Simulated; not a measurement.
# H_i (antibonding, by C) in SiC (F-43m), charge −1, part 2 of 2

How does the lattice of SiC (F-43m) respond to H_i (antibonding, by C) at charge −1, and which states lie at the filling edge? The model is a cell of 54 host atoms with 1 H put in.

Plane-wave PAW DFT, r2SCAN; relaxation and single points of a defect supercell at fixed charge in a uniform background.

So far: The structure; Geometry, r2SCAN.

## 3. Levels and charges at this geometry

Level of this step: plane-wave PAW DFT, r2SCAN; single point of a charged defect supercell on the structure relaxed with r2SCAN.

This run also reports how far each state near the gap is spread.

File qm1.point/input.yaml:

```yaml
crystal:
  checkpoint: "../qm1.relax.run"
  host: checkpoint
total_charge: -1
basis:
  ecutwfc: 500
  xc_grid: 2
hamiltonian:
  xc: r2scan
kpoints:
  mp_grid: { grid: [2, 2, 2], shift: [0.5, 0.5, 0.5] }
scf:
  occupations: { method: fixed }
  max_iter: 100
output:
  forces: true
  eigenvalues: true
  charged_corrections:
    epsilon: 7.01
    static_epsilon: 10.34
    defect_position: [0.465256, 0.465256, 0.2709]
  eigenstates: { localisation: true }
  populations: true
  band_densities: [{ bands: [v1, v1] }, { bands: [c1, c1] }]
  write_density: true
  write_potential: true
  volumetric_format: npy
checkpoint:
  read: "../qm1.relax.run"
  write: "../qm1.point.run"
  compress: false
  write_wavefunctions: false
  write_every: 100000
```

Run with:

```
dft run input.yaml --threads 4 --pin off --max-ram 7536MiB --backend cpu --events-out ev --progress --plain --runs-dir out
```

Numbers of over 12 decimals in the logs are rounded to 6 here.

Output:

```text
[...]
crystal.checkpoint: the structure is that of <dir>, a `relax` run, at its step 19: its result, under r2scan at a charge of -1 e; 55 atoms read, 0 with a starting moment; crystal.structure_sha256 for this input is
[...]
Crystal: 55 atoms, lattice volume = 558.130 Å³
Basis set: ecut = 500 eV, 14163 PW (Γ), exchange–correlation on 144×144×144 points (8 copies of the dense FFT grid, shifted against one another)
Bands: 164, of which v1, the nominal top of the filled ones, is band 109 counted from 1 (108 counted from 0)
Symmetry: 1 space group operations
[...]
k-points: 4 of 8 (time reversal used)
[...]
SCF iter   1: F=—  HF=-24069.075507 eV  |F-HF|=—  |Δ(HF+E_count)|=         —  Δρ=1.81e-6  dr2=1.20e-8  dr2_τ=2.98e-10  ethr=1.75e-11  ⟨swp⟩=3.0  Hψ=1535  notcnv=0
[...]
SCF iter   2: F=-24069.075507 eV  HF=-24069.075507 eV  |F-HF|=5.61e-9  |Δ(HF+E_count)|=   9.28e-9  Δρ=1.16e-6  dr2=5.06e-9  dr2_τ=1.19e-10  ethr=5.52e-12  ⟨swp⟩=7.0  Hψ=2931  notcnv=0
SCF 1 converged in 2 iterations: F = -24069.075507 eV  dr2 = 5.06e-9
[...]
SCF converged after 2 iterations
Free energy (F): -24069.075507 eV
[...]
Internal energy: -24069.075507 eV  (E = F + TS)
E sigma→0 (E₀):  -24069.075507 eV
Fermi energy:    9.718207 eV
[...]
--- Forces (eV/Å), atoms counted from 1 ---
  atom   1  Si     0.00005620    -0.00107439    -0.00098270
  atom   2  C     -0.00185119    -0.00175966     0.00307034
  [... 23 atoms left out ...]
  atom  26  C      0.00401253     0.00258443     0.00748222
  atom  27  Si     0.00008812     0.00077331    -0.00881587
  atom  28  C      0.01054326     0.01182813     0.00482811
  [... 2 atoms left out ...]
  atom  31  Si     0.00011845    -0.00472846    -0.00209300
  atom  32  C      0.01039025     0.00337771     0.00990382
  atom  33  Si    -0.00011350     0.00208194     0.00405262
  [... 10 atoms left out ...]
  atom  44  C      0.00117963     0.01016166     0.00980168
  atom  45  Si     0.00518163    -0.00367993     0.00411702
  [... 3 atoms left out ...]
  atom  49  Si     0.00431310     0.00293247     0.00009767
  [... 5 atoms left out ...]
  atom  55  H     -0.00208342    -0.00545457     0.00024991
  max |Σ_I F_I| component: 3.08e-2 eV/Å
--- Charged-cell corrections in eV (Makov–Payne, q = -1.000 e, ε = 7.010 of the electrons, 10.340 with the ions) ---
[...]
E_corr1          = +0.360301  (monopole, q²α_M/2εL)
  F Makov-Payne    = n/a  (the rows are of the electrons' constant alone; dft place-levels tells what screens the charge)
[...]
--- Band table (eV) ---
[...]
[... further k-points left out ...]
--- Löwdin populations: 55 sites ---
  site symbol       q [e]
     0     Si      2.9094
     1      C      5.0315
  [... 23 atoms left out ...]
    25      C      5.0322
    26     Si      2.9024
    27      C      5.0370
  [... 2 atoms left out ...]
    30     Si      2.9025
    31      C      5.0370
    32     Si      2.9135
  [... 10 atoms left out ...]
    43      C      5.0370
    44     Si      2.9135
  [... 3 atoms left out ...]
    48     Si      2.9135
  [... 5 atoms left out ...]
    54      H      1.2349
  spilling = 0.010689 (of n_electrons = 218.000000)
--- Band densities, each state counted as filled ---
  window                                       electrons  max residual (eV)  cut levels
  bands: [v1, v1]                               2.000000             3.5e-9           0
  bands: [c1, c1]                               2.000000             7.7e-5           1
```

Run time: 15 s. Hardware: 4 threads of Intel Xeon Platinum 8375C at 2.90GHz (Ice Lake), shared host; peak memory 2.5 GiB.

From eigenstates.tsv, first k-point; energies on the run's zero. The participation number counts the atoms that a state is spread over, of 55; bands count from 0.

| spin | band | energy (eV) | occupation | participation | largest share on | share |
| --- | --- | --- | --- | --- | --- | --- |
| both | 103 | 8.649 | 2.00 | 31.4 | C52 | 0.09 |
| both | 104 | 8.769 | 2.00 | 40.3 | C54 | 0.05 |
| both | 105 | 8.770 | 2.00 | 40.3 | C16 | 0.05 |
| both | 106 | 9.306 | 2.00 | 37.8 | C54 | 0.06 |
| both | 107 | 9.307 | 2.00 | 37.8 | C16 | 0.05 |
| both | 108 | 9.340 | 2.00 | 10.1 | H55 | 0.28 |
| both | 109 | 12.248 | 0.00 | 50.5 | Si1 | 0.03 |
| both | 110 | 12.248 | 0.00 | 50.5 | Si11 | 0.03 |
| both | 111 | 12.498 | 0.00 | 45.6 | Si25 | 0.04 |
| both | 112 | 12.998 | 0.00 | 51.6 | Si15 | 0.03 |
| both | 113 | 12.998 | 0.00 | 51.6 | Si31 | 0.03 |

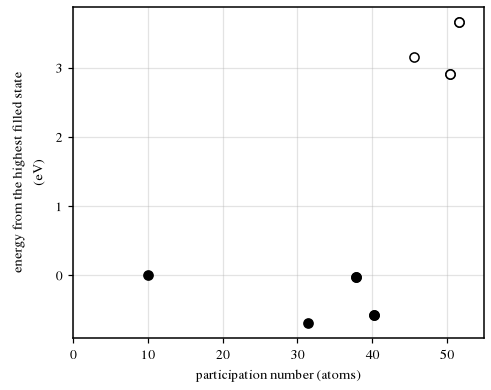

States next to the filling edge at the first k-point: energy against spread. Filled marks are occupied, open marks empty.

Under r2SCAN at the first k-point of a 2×2×2 shifted mesh, the highest filled state is spread over 10 of 55 atoms, and the lowest empty one, 2.91 eV above it, is spread over 50 of 55 atoms.

Löwdin populations of the atoms near the centre, and their excess over far atoms of the same element, which can also hold differences between inequivalent host sites (the log counts sites from 0):

| atom | distance from the centre (Å) | electrons | excess |
| --- | --- | --- | --- |
| C28 | 1.14 | 5.037 | 0.006 |
| H55 | 1.75 | 1.235 | - |
| Si33 | 1.78 | 2.914 | 0.004 |
| Si45 | 1.80 | 2.914 | 0.004 |
| Si27 | 1.88 | 2.902 | -0.007 |
| C32 | 2.29 | 5.037 | 0.006 |
| C26 | 2.29 | 5.032 | 0.001 |
| C44 | 2.30 | 5.037 | 0.006 |

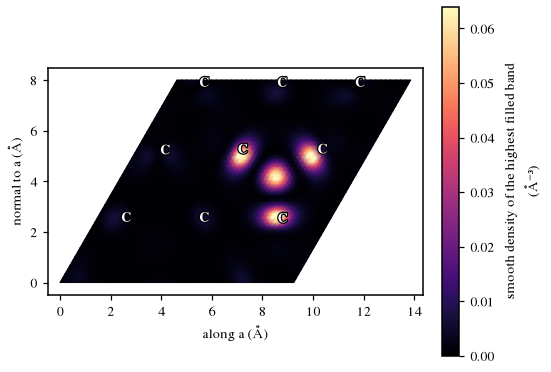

Smooth density of the highest filled band in the ac plane at fractional y = 0.465, through the centre, with atoms of C within 0.45 Å of it.

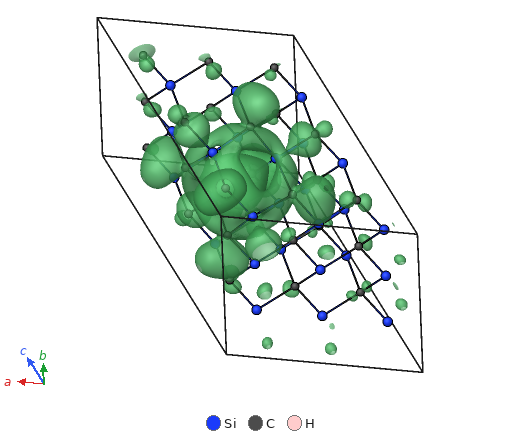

Surface of smooth density of the highest filled band = 0.0064 Å⁻³, which holds about 70 % of the integral of its size.

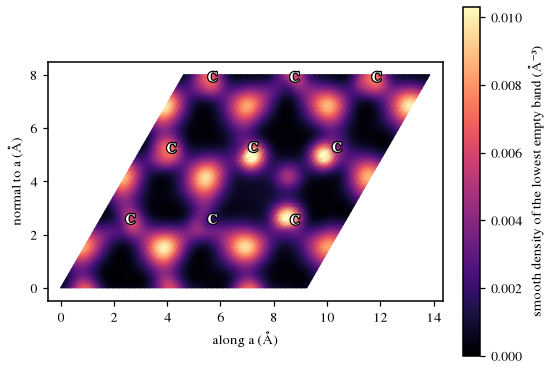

Smooth density of the lowest empty band in the ac plane at fractional y = 0.465, through the centre, with atoms of C within 0.45 Å of it.

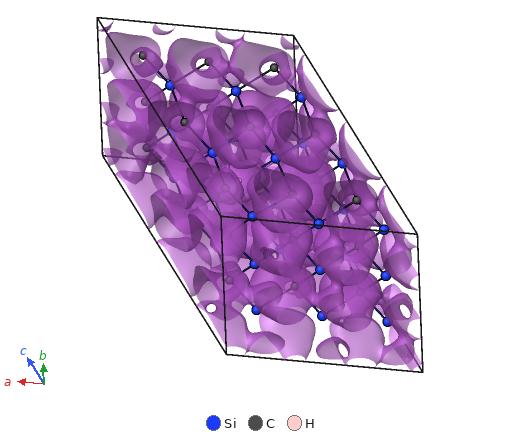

Surface of smooth density of the lowest empty band = 0.0036 Å⁻³, which holds about 70 % of the integral of its size.

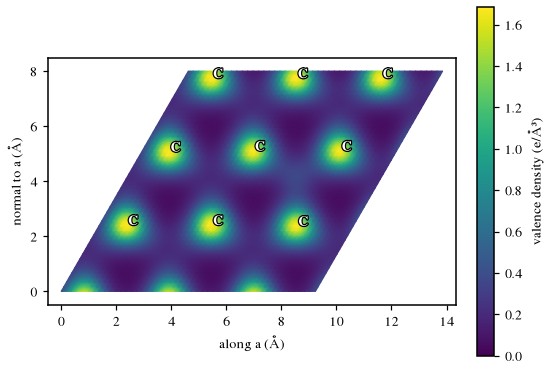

Valence density in the ac plane at fractional y = 0.465, through the centre, with atoms of C within 0.45 Å of it. It is the smooth field of the valence electrons, not physical close to the nuclei.

From the caveats of place-levels on the r2SCAN run of this state at a 2×2×2 shifted mesh, each cut to its opening words:

- charge −1: it parts from the run at its places by a charge that spreads by about 1.6 Å along one vector (1.3 Å or more is wide), by its potential at epsilon 7.01, taken [...]

## 4. Results

```yaml
charge: −1
total_moment: none, the run has no spin polarisation
energy_gained_in_the_first_finished_relaxation_of_this_state_as_set_up: 4.20 eV, from the start as set up
largest_displacement_from_the_places_given_at_the_start: 1.75 Å
neighbours_of_h55: Si 1.82, Si 1.82, Si 1.82, Si 1.82, C 2.23, C 2.23, C 2.23, C 2.23, C 2.23, C 2.23 Å
highest_filled_state_at_the_first_k_point: spread over 10 of 55 atoms
lowest_empty_state_at_the_first_k_point: 2.91 eV above it, spread over 50 of 55 atoms
```

In words: At charge −1 the cell relaxes by 4.20 eV from its start (a figure that depends in part on that start) in its first finished relaxation; after the last one (r2SCAN) atoms stand up to 1.75 Å from the places given at the start; at the first k-point the highest filled state is spread over 10 of 55 atoms and the lowest empty one lies 2.91 eV above it. place-levels (r2SCAN) holds charge −1 at 0 μB, and puts (0/−1) at 0.80 eV (with band filling) (no change of the lowest state) above the valence top, with a gap of 1.71 eV. The energy fell by 4.203 eV from the randomly displaced start; against the sites as typed, H55 ends farthest off, by 1.75 Å, once the mean shift is taken out. H55 ends 1.75 Å from where it was put, so the defect's name tells the start alone. Against a neutral run at the same places, place-levels reads the difference in charge as wide (1.63 Å where it is widest against the cell, wide from 1.31 Å); the carrier so read can be that of either run. Keep in mind: r2SCAN makes the gap too small and tends to spread out bound carriers.

[Logs are printed without paths, hosts, clocks, repeated set-up lines and the standing remarks that a program may print on its own settings, such as how far it seeks lower states.]

[Hosts, paths, dates, database ids (printed as entryN), source tags and the programs' standing remarks are cut or masked in the printed files.]

[A defect's name tells the site on which it was built; relaxed atoms can leave that site.]

[For some hosts the program warned that the k-mesh of the response run may be too coarse for force constants and the static dielectric constant; such warnings are not shown here.]
